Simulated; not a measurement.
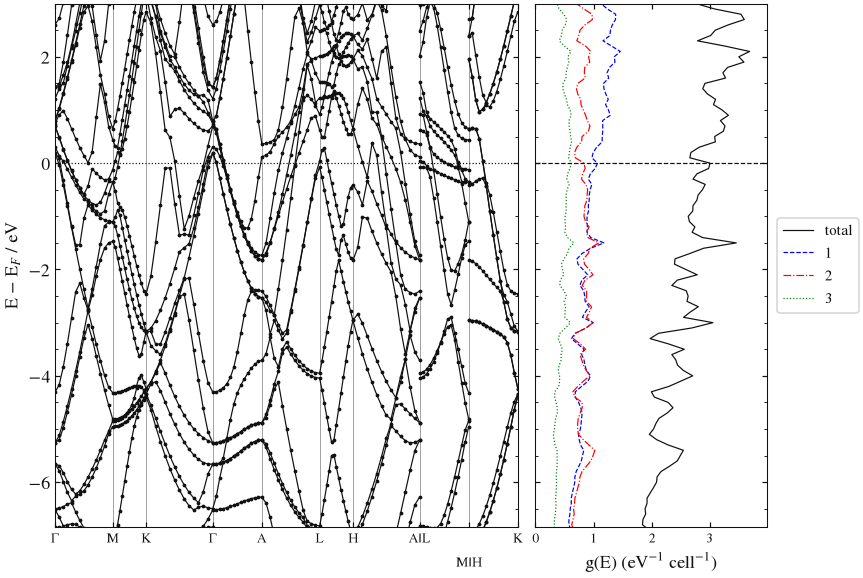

Band structure and density of states. Energies are counted from the Fermi level. The partial curves are projected on Löwdin-orthogonalised atomic shells.

Structure: Al4Si3, space group P6/mmm (No. 191), 7 atoms in the cell.

Computed with an electronic-structure code: DFT PBE, scalar-relativistic, plane waves, PAW, no spin polarisation, 12×12×8 k mesh.

> Assign each number in the legend. The candidates: Al 3p, Al 3s, Si 3p.

1 is Al 3p; 2 is Si 3p; 3 is Al 3s.

> Metal, semiconductor or insulator?

A metal: 6 bands cross the Fermi level along this path.

The structure is an invented one, so it need not be a known or stable phase.

The PBE single point behind this (7 atoms in its input) needed 68 s of wall time on one thread of Arm Neoverse V2, with a peak memory of 0.57 GiB. The host was shared, so the time is rough. The program was a development build.
